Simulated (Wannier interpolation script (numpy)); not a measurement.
# Spin Hall conductivity of Re as the cell is strained

Rhenium (Re), hexagonal, space group P6₃/mmc (No. 194), a = 2.761 Å and c = 4.458 Å. The run is a PBE calculation with spin–orbit coupling in Quantum ESPRESSO; Wannier functions (6 × 6 × 3 k-points) carry it to the 78 × 78 × 39 points of the sum, with Fermi occupations at 300 K. In σ^z_xy the upper letter is the direction of the spin, the lower ones those of current and field. The unit, (ħ/e) S/cm, gives half the numbers of ħ/2e. Here x lies along a and z along c. The other runs scale all edges of this cell.

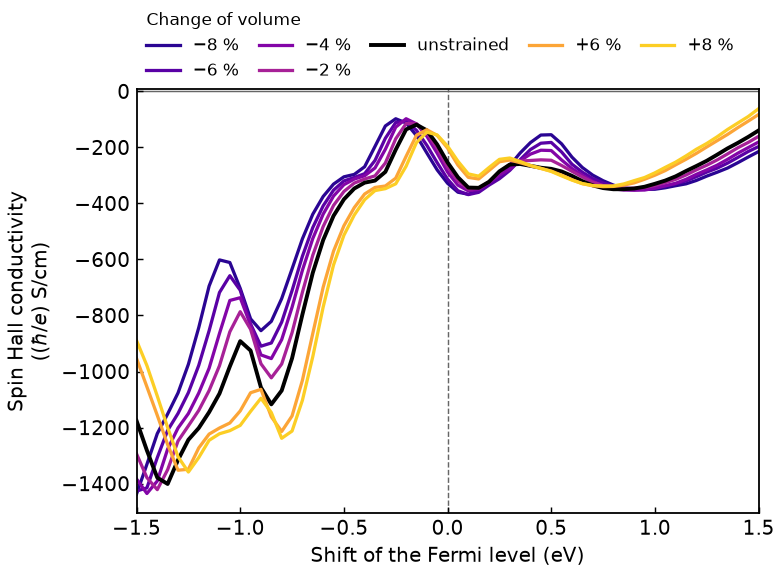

| change of volume | cell volume (Å³) | spin Hall conductivity σ^z_xy at the Fermi level ((ħ/e) S/cm) |
| --- | --- | --- |
| −8 % | 27.07 | −328 |
| −6 % | 27.66 | −313 |
| −4 % | 28.25 | −288 |
| −2 % | 28.84 | −271 |
| unstrained | 29.43 | −254 |
| +6 % | 31.19 | −202 |
| +8 % | 31.78 | −196 |

At the Fermi level the spin Hall conductivity σ^z_xy rises steadily from −328 to −196 (ħ/e) S/cm as the cell grows. Each curve has its own Fermi level as zero. The sums over the strained cells run over 72 × 72 × 36 or 78 × 78 × 39 points. Impurity scattering (skew scattering, side jump) isn't included.

Measured cost of this study's runs, whether or not they are used above (PBE, spin-orbit, Re, 2 atoms, cutoff 829.9 eV), on shared hosts:

| program | run | k-mesh | hardware | runs | wall time |
| --- | --- | --- | --- | --- | --- |
| Quantum ESPRESSO's pw.x | SCF | 9×9×5 | 4 MPI ranks of Intel Xeon Platinum 8488C (Sapphire Rapids) | 7 | 18 to 24 s each |
| Quantum ESPRESSO's pw.x | states at fixed density | 6×6×3 | 4 MPI ranks of Intel Xeon Platinum 8488C (Sapphire Rapids) | 7 | 70 to 94 s each |
| Wannier interpolation script | sums over meshes up to 78×78×39 | 6×6×3 | 4 threads of Intel Xeon Platinum 8488C (Sapphire Rapids) | 6 | 28 to 29 s each |
| Wannier interpolation script | sums over meshes up to 72×72×36 | 6×6×3 | 4 threads of Intel Xeon Platinum 8488C (Sapphire Rapids) | 1 | 26 s |

Each time is that of one step. Some steps read the files of earlier runs, which need not all be listed here.
